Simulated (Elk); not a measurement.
**Does KMnF3 carry moments in Elk?**

Wanted: the moments of KMnF3 and the energy gained by spin polarisation.

Main program and level: Elk 11.2.3 (patched build); PBE with U = 4.00 eV on Mn d; all-electron APW+lo, Dirac cores, scalar-relativistic bands.

## Step 1: Starting point

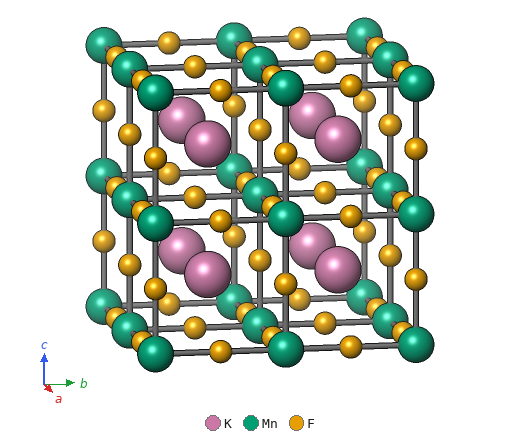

The starting structure, seen slightly off an axis (potassium pink, manganese teal, fluorine orange). 2×2×2 cells are drawn. Some periodic images of atoms are drawn too.

## Step 2: Order 1, typed as ferro +

The parallel start comes first: it fits the smallest cell, keeps the most symmetry and shows whether parallel moments form. A Hubbard term is added for the open shell, at a value in common use.

The last three numbers of an atom's line are a seed field in its sphere. It points against the wanted moment and shrinks by the factor reducebf each loop.

Contents of elk.in:

```
tasks
  0

xctype
  20

rgkmax
  7.0

nempty
  12

swidth
  0.001837

reducebf
  0.6

epsengy
  1e-05

maxscl
  100

lmaxi
  3

lmaxo
  10

lmaxapw
  10

spinpol
  .true.

sppath
  './'

avec
  7.91662965389 0.00000000000 0.00000000000
  0.00000000000 7.91662965389 0.00000000000
  0.00000000000 0.00000000000 7.91662965389

atoms
  3
  'K.in'
  1
  0.5000000000 0.5000000000 0.5000000000   0.000000 0.000000 0.000000
  'Mn.in'
  1
  0.0000000000 0.0000000000 0.0000000000   0.000000 0.000000 -0.450000
  'F.in'
  3
  0.5000000000 0.0000000000 0.0000000000   0.000000 0.000000 0.000000
  0.0000000000 0.5000000000 0.0000000000   0.000000 0.000000 0.000000
  0.0000000000 0.0000000000 0.5000000000   0.000000 0.000000 0.000000

ngridk
  6 6 6

dft+u
  1 1
  2 2 0.146997 0.000000
```

Launch:

```
> OMP_NUM_THREADS=4 elk
```

Numbers of over 12 decimals in the logs are rounded to 6 here.

The program printed:

```text
┌─────────────────────────┐
│ Elk code version 11.2.3 │
└─────────────────────────┘

All units are atomic (Hartree, Bohr, etc.)

┌─────────────────────────────────────────────────┐
│ Ground-state run starting from atomic densities │
└─────────────────────────────────────────────────┘

Lattice vectors :
   7.916629654       0.000000000       0.000000000
   0.000000000       7.916629654       0.000000000
   0.000000000       0.000000000       7.916629654

Reciprocal lattice vectors :
  0.7936692231       0.000000000       0.000000000
   0.000000000      0.7936692231       0.000000000
   0.000000000       0.000000000      0.7936692231

Unit cell volume      :    496.1591288
Brillouin zone volume :   0.4999408436

Muffin-tin inner radius fraction :   0.1000000000E-01

Nuclei treated as point charges

Species : 1 (K)
 parameters loaded from : K.in
 name : potassium
 nuclear charge    :   -19.00000000
 electronic charge :    19.00000000
 atomic mass :    71271.84090
 muffin-tin radius :    2.400000000
 number of radial points in muffin-tin :    993
 inner part over the whole radius :   0.9891652203E-02
 number on inner part of muffin-tin    :    697
 approximate nuclear radius :   0.6514746337E-04
 number of mesh points to nuclear radius :    319
 atomic positions (lattice), magnetic fields (Cartesian) :
  1 :   0.00000000  0.00000000  0.00000000    0.00000000  0.00000000  0.00000000

Species : 2 (Mn)
 parameters loaded from : Mn.in
 name : manganese
 nuclear charge    :   -25.00000000
 electronic charge :    25.00000000
 atomic mass :    100145.9370
 muffin-tin radius :    2.131808087
 number of radial points in muffin-tin :    993
 inner part over the whole radius :   0.9991345988E-02
 number on inner part of muffin-tin    :    698
 approximate nuclear radius :   0.7074591925E-04
 number of mesh points to nuclear radius :    332
 atomic positions (lattice), magnetic fields (Cartesian) :
  1 :   0.50000000  0.50000000  0.50000000    0.00000000  0.00000000 -0.45000000

Species : 3 (F)
 parameters loaded from : F.in
 name : fluorine
 nuclear charge    :   -9.000000000
 electronic charge :    9.000000000
 atomic mass :    34631.97045
 muffin-tin radius :    1.776506740
 number of radial points in muffin-tin :    593
 inner part over the whole radius :   0.9817070410E-02
 number on inner part of muffin-tin    :    408
 approximate nuclear radius :   0.5278478738E-04
 number of mesh points to nuclear radius :    176
 atomic positions (lattice), magnetic fields (Cartesian) :
  1 :   0.00000000  0.50000000  0.50000000    0.00000000  0.00000000  0.00000000
  2 :   0.50000000  0.00000000  0.50000000    0.00000000  0.00000000  0.00000000
  3 :   0.50000000  0.50000000  0.00000000    0.00000000  0.00000000  0.00000000

Total number of atoms per unit cell :    5
Total muffin-tin volume :    168.9425637
 ratio of muffin-tin to unit cell volume :   0.3405007666

Spin treatment :
 spin-polarised
 global magnetic field (Cartesian) :    0.000000000       0.000000000       0.000000000
 collinear magnetisation in z-direction

Number of Bravais lattice symmetries :   48
Number of crystal symmetries         :   48
Crystal has inversion symmetry
Real symmetric eigensolver will be used

k-point grid :      6     6     6
k-point offset :    0.000000000       0.000000000       0.000000000
k-point set is reduced with full crystal symmetry group
Total number of k-points :       20

Muffin-tin radius times maximum |G+k| :    7.000000000
 using average radius
Maximum |G+k| for APW functions       :    3.549217602
Maximum (1/2)|G+k|²                   :    6.298472792
Maximum |G| for potential and density :    12.00000000
Constant for pseudocharge density :    7
 order of it for each species :   14  14  14
 order of it for pair densities of each species (exact exchange by exxq0 0: 18) :   14  11   7
Radial integration step length :    1

G-vector grid sizes :     32    32    32
Number of G-vectors :    14411

Maximum angular momentum used for
 APW functions            :   10
 outer part of muffin-tin :   10
 inner part of muffin-tin :    3

Total nuclear charge    :   -71.00000000
Total core charge       :    26.00000000
Total valence charge    :    45.00000000
Total excess charge     :    0.000000000
Total electronic charge :    71.00000000

Effective Wigner radius, rₛ :    1.186018171

Number of empty states         :     60
Total number of valence states :    166
Total number of core states    :     26

Third-order local-orbitals added for an l without core states : T
Total number of local-orbitals :     64

Exchange-correlation functional :     20     0     0
 Perdew-Burke-Ernzerhof, Phys. Rev. Lett. 77, 3865 (1996)
 gradient requirement :    1
 generalised gradient approximation (GGA)

DFT+U calculation
 fully localised limit (FLL)
 see Phys. Rev. B 52, R5467 (1995)
 species : 2 (Mn), l = 2, U =   0.14699700, J =   0.00000000

Smearing type :    3
 Fermi-Dirac
Smearing width :   0.1837000000E-02
Effective electronic temperature (K) :    580.0787206

Mixing type :    3
 Broyden mixing, J. Phys. A: Math. Gen. 17, L317 (1984)

Kohn-Sham potential initialised from atomic data

┌──────────────────────────────┐
│ Self-consistent loop started │
└──────────────────────────────┘

┌─────────────────┐
│ Loop number : 1 │
└─────────────────┘

Energies :
 Fermi                       :     0.28875324034217E-01
 sum of occupied eigenvalues :     -1183.6051783509
 electron kinetic            :      2083.2577114880
 core electron kinetic       :      1849.1090833983
 Coulomb                     :     -4026.7365708663
 Coulomb potential           :     -3101.9781945444
 nuclear-nuclear             :     -332.15896609180
 electron-nuclear            :     -4296.8816813768
 Hartree                     :      602.30407660235
 Madelung                    :     -2475.7474735941
 xc potential                :     -164.66301663827
 xc effective B-field        :    -0.396263
 external B-field            :      0.000000
 exchange                    :     -114.94045243189
 correlation                 :     -2.789938
 DFT+U                       :     0.307588
 electron entropic           :    -0.30014696431840E-03
 total energy                :     -2060.9019615383
 (external B-field energy excluded from total)

Density of states at Fermi energy :    24.33174742
 (states/Hartree/unit cell)

Estimated indirect band gap :   0.3206866399E-02
 from k-point 20 to k-point 1
Estimated direct band gap   :   0.1845067373E-01
 at k-point 10

Charges :
 core                        :    26.00000000
 valence                     :    45.00000000
 interstitial                :    4.035847605
 muffin-tins (core leakage)
  species : 1 (K)
[...]
atom 2                    :   0.7881704690E-01
   atom 3                    :   0.7881704690E-01
 total in muffin-tins        :    4.634676905
 total moment                :    4.943099603

┌─────────────────┐
│ Loop number : 2 │
└─────────────────┘

Energies :
 Fermi                       :     0.17104274339829E-01
 sum of occupied eigenvalues :     -1183.7606147873
 electron kinetic            :      2078.4336299401
 core electron kinetic       :      1846.4166990584
 Coulomb                     :     -4027.1451064688
 Coulomb potential           :     -3101.6623541906
 nuclear-nuclear             :     -332.15896609180
 electron-nuclear            :     -4298.0167513109
 Hartree                     :      603.03061093396
 Madelung                    :     -2476.3139293735
 xc potential                :     -160.22758405762
 xc effective B-field        :    -0.421288
 external B-field            :      0.000000
 exchange                    :     -115.01169263466
 correlation                 :     -2.788983
 DFT+U                       :     0.317125
 electron entropic           :    -0.39973697517168E-11
 total energy                :     -2066.1950271457
 (external B-field energy excluded from total)

Density of states at Fermi energy :   0.5461365752E-07
 (states/Hartree/unit cell)

Estimated indirect band gap :   0.9681101292E-01
 from k-point 20 to k-point 1
Estimated direct band gap   :   0.1265020606
 at k-point 10

Charges :
 core                        :    26.00000000
 valence                     :    45.00000000
 interstitial                :    3.999580097
 muffin-tins (core leakage)
  species : 1 (K)
   atom 1                    :    17.51714988     ( -0.1025232788E-06)
  species : 2 (Mn)
   atom 1                    :    22.99419375     ( -0.2178035174E-06)
  species : 3 (F)
   atom 1                    :    8.829692089     ( -0.2854900778E-06)
   atom 2                    :    8.829692089     ( -0.2854900778E-06)
   atom 3                    :    8.829692089     ( -0.2854900778E-06)
 total in muffin-tins        :    67.00041990
 total calculated charge     :    71.00000804
 total charge                :    71.00000000
 error                       :   0.8042279177E-05

Moments :
 interstitial                :   0.2825394237
 muffin-tins
  species : 1 (K)
   atom 1                    :   0.1017796478E-02
  species : 2 (Mn)
   atom 1                    :    4.529070986
  species : 3 (F)
   atom 1                    :   0.6245719535E-01
   atom 2                    :   0.6245719535E-01
   atom 3                    :   0.6245719535E-01
 total in muffin-tins        :    4.717460369
 total moment                :    4.999999792

RMS change in Kohn-Sham potential (target) :    2.381018793     (  0.1000000000E-05)
Absolute change in total energy (target)   :    5.293065607     (  0.1000000000E-04)

[... loops 3 to 18 left out ...]

┌──────────────────┐
│ Loop number : 19 │
└──────────────────┘

Energies :
 Fermi                       :     0.143802
 sum of occupied eigenvalues :     -1173.9059674299
 electron kinetic            :      2079.0034255094
 core electron kinetic       :      1848.8560817347
 Coulomb                     :     -4022.7381624610
 Coulomb potential           :     -3101.2428683857
 nuclear-nuclear             :     -332.15896609180
 electron-nuclear            :     -4289.5185656894
 Hartree                     :      598.93936932025
 Madelung                    :     -2472.1167282681
 xc potential                :     -151.24495461482
 xc effective B-field        :    -0.421569
 external B-field            :      0.000000
 exchange                    :     -114.42752312761
 correlation                 :     -2.787005
 DFT+U                       :     0.318714
 electron entropic           :    -0.39750112040085E-11
 total energy                :     -2060.6305502950
 (external B-field energy excluded from total)

Density of states at Fermi energy :   0.5461693377E-07
 (states/Hartree/unit cell)

Estimated indirect band gap :   0.8847261339E-01
 from k-point 20 to k-point 1
Estimated direct band gap   :   0.1789461117
 at k-point 10

Charges :
 core                        :    26.00000000
 valence                     :    45.00000000
 interstitial                :    4.389468549
 muffin-tins (core leakage)
  species : 1 (K)
   atom 1                    :    17.59096694     ( -0.1017795128E-06)
  species : 2 (Mn)
   atom 1                    :    23.05078134     ( -0.2178009275E-06)
  species : 3 (F)
   atom 1                    :    8.656261056     ( -0.2854668102E-06)
   atom 2                    :    8.656261056     ( -0.2854668102E-06)
   atom 3                    :    8.656261056     ( -0.2854668102E-06)
 total in muffin-tins        :    66.61053145
 total calculated charge     :    71.00000733
 total charge                :    71.00000000
 error                       :   0.7326887712E-05

Moments :
 interstitial                :   0.2856789282
 muffin-tins
  species : 1 (K)
   atom 1                    :   0.2270467249E-03
  species : 2 (Mn)
   atom 1                    :    4.548809222
  species : 3 (F)
   atom 1                    :   0.5509480053E-01
   atom 2                    :   0.5509480053E-01
   atom 3                    :   0.5509480053E-01
 total in muffin-tins        :    4.714320670
 total moment                :    4.999999598

RMS change in Kohn-Sham potential (target) :   0.9438942408E-07 (  0.1000000000E-05)
Absolute change in total energy (target)   :   0.6115091310E-05 (  0.1000000000E-04)

Convergence targets achieved

┌──────────────────┐
│ Loop number : 20 │
└──────────────────┘

Energies :
 Fermi                       :     0.143802
 sum of occupied eigenvalues :     -1173.9059659003
 electron kinetic            :      2079.0034266447
 core electron kinetic       :      1848.8560823901
 Coulomb                     :     -4022.7381623368
 Coulomb potential           :     -3101.2428684607
 nuclear-nuclear             :     -332.15896609180
 electron-nuclear            :     -4289.5185653448
 Hartree                     :      598.93936909987
 Madelung                    :     -2472.1167281064
 xc potential                :     -151.24495511398
 xc effective B-field        :    -0.421569
 external B-field            :      0.000000
 exchange                    :     -114.42752310657
 correlation                 :     -2.787005
 DFT+U                       :     0.318714
 electron entropic           :    -0.39750099729136E-11
 total energy                :     -2060.6305490174
 (external B-field energy excluded from total)

Density of states at Fermi energy :   0.5461691501E-07
 (states/Hartree/unit cell)

Estimated indirect band gap :   0.8847256708E-01
 from k-point 20 to k-point 1
Estimated direct band gap   :   0.1789459020
 at k-point 10

Charges :
 core                        :    26.00000000
 valence                     :    45.00000000
 interstitial                :    4.389468500
 muffin-tins (core leakage)
  species : 1 (K)
   atom 1                    :    17.59096695     ( -0.1017791220E-06)
  species : 2 (Mn)
   atom 1                    :    23.05078134     ( -0.2178005847E-06)
  species : 3 (F)
   atom 1                    :    8.656261070     ( -0.2854668737E-06)
   atom 2                    :    8.656261070     ( -0.2854668737E-06)
   atom 3                    :    8.656261070     ( -0.2854668737E-06)
 total in muffin-tins        :    66.61053150
 total calculated charge     :    71.00000733
 total charge                :    71.00000000
 error                       :   0.7326887328E-05

Moments :
 interstitial                :   0.2856785691
 muffin-tins
  species : 1 (K)
   atom 1                    :   0.2270252469E-03
  species : 2 (Mn)
   atom 1                    :    4.548809035
  species : 3 (F)
   atom 1                    :   0.5509498961E-01
   atom 2                    :   0.5509498961E-01
   atom 3                    :   0.5509498961E-01
 total in muffin-tins        :    4.714321029
 total moment                :    4.999999598

┌──────────────────────────────┐
│ Self-consistent loop stopped │
└──────────────────────────────┘

Wrote STATE.OUT
```

Run time: 17 min. Hardware: 4 threads of Intel Xeon at 2.50GHz (Skylake/Cascade Lake), shared host; peak memory 0.61 GiB; 61 min of CPU time.

Spin moment in the muffin-tin sphere by atom:

| atom | spin moment in the muffin-tin sphere (μB) |
| --- | --- |
| K1 | 0.00 |
| Mn2 | 4.55 |
| F3 | 0.06 |
| F4 | 0.06 |
| F5 | 0.06 |

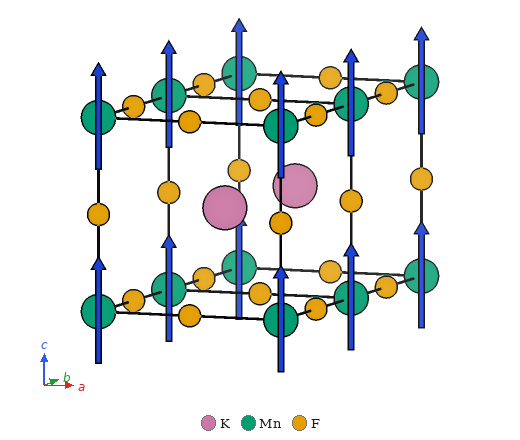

Spin moment in the muffin-tin sphere as arrows, the longest 4.55 μB. Up and down stand for the sign. Arrows give size and sign along the axis of quantisation, drawn up and down the page. 1×2×1 cells are drawn. Some periodic images of atoms are drawn too.

Read from the output:

- density of states at the Fermi level: 2.01e-9 states/eV/cell
- moment between the spheres: 0.2857 μB
- magnetization: 5 μB
- final state: ferromagnetic

After 20 cycles the largest moment stands at 4.55 μB.

[end of part 1 of 2]

[Logs and program files are shortened in this print: banners, set-up blocks, solver, clock and traceback lines can be left out without a mark of their own.]

[Logs are printed without paths, hosts, clocks, repeated set-up lines and the standing remarks that a program may print on its own settings, such as how far it seeks lower states.]

[Hosts, paths, dates, database ids (printed as entryN), source tags and the programs' standing remarks are cut or masked in the printed files.]

[Where a cell is said to come from a database of computed structures, the database is the Materials Project.]
